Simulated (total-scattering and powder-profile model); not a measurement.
# HgBr₂: how vibrations blur the distances

HgBr₂ (space group P3, No. 143), a = 7.184 Å and c = 6.827 Å (computed by DFT). G(r) was computed for X-rays from the same positions with three strengths of thermal motion, and cut at Q = 24 Å⁻¹.

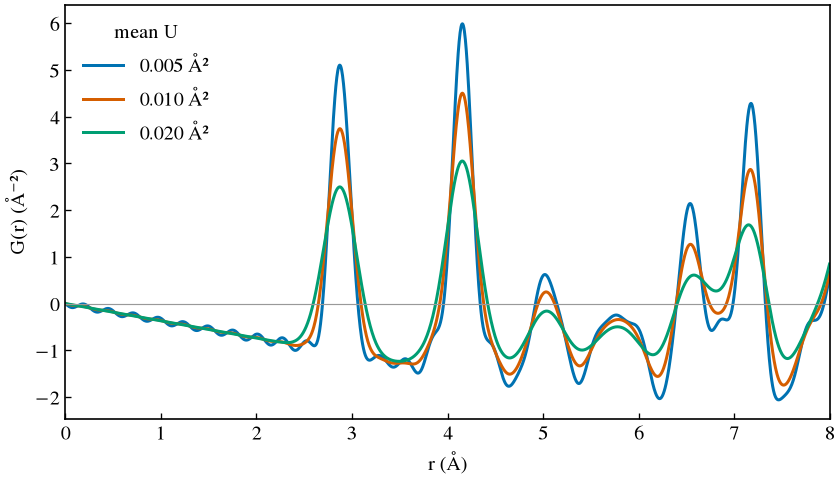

The highest peak shown, at 4.15 Å, sinks from 6.0 to 3.1 Å⁻² as the mean square displacement of the atoms (along one direction) goes from 0.005 to 0.020 Å². A pair's distance spreads by the displacements of both atoms, so its peak has the variance Uᵢ + Uⱼ; the number of pairs, and with it the area, stays. The model lets near neighbours move partly together, which keeps the first peaks sharper than the far ones. Whether HgBr₂ takes this structure at room conditions isn't tested here.
